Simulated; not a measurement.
# Phonons of CsH

CsH (space group Fm3̄m, No. 225), a = 6.254 Å. The plot shows phonons computed with PBEsol by linear response on a 4 × 4 × 4 mesh of wavevectors (a plane-wave cutoff of 420 eV and 8 × 8 × 8 k-points), at the computed lattice constants.

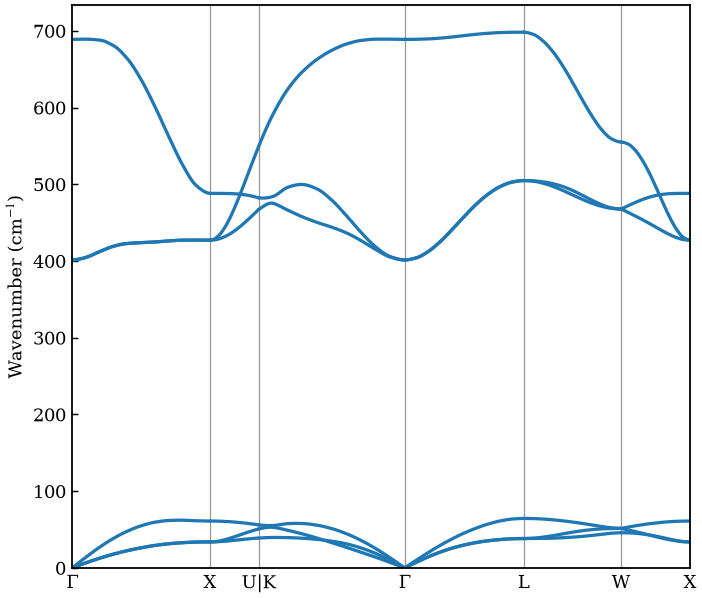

**How many atoms does the primitive cell hold, judging by the number of branches?** Two: there are 6 branches, three for each atom.

**What do the slopes of the acoustic branches at Γ tell?** The slopes of the acoustic branches next to Γ give speeds of sound towards X of 1.3 km/s for the two transverse waves and 2.6 km/s for the longitudinal one.

**Which of the acoustic branches coincide along a line from Γ?** Along Γ–X, for example, the two lowest branches coincide: they are the transverse acoustic pair, which reaches 33.9 cm⁻¹ at X.

**What is the widest gap in the spectrum on these lines?** It runs from 64.5 to 401 cm⁻¹, with three branches below it.

The LO–TO splitting is included. It puts the highest mode at Γ, approached from X, at 689 cm⁻¹; without it all modes there would lie at 401 cm⁻¹ or below.

Measured cost: 57 s on 4 threads of Arm Neoverse V1, shared host (DFPT phonons, PBEsol, CsH, 2 atoms, k-mesh 8×8×8, cutoff 420 eV, q-mesh 4×4×4).
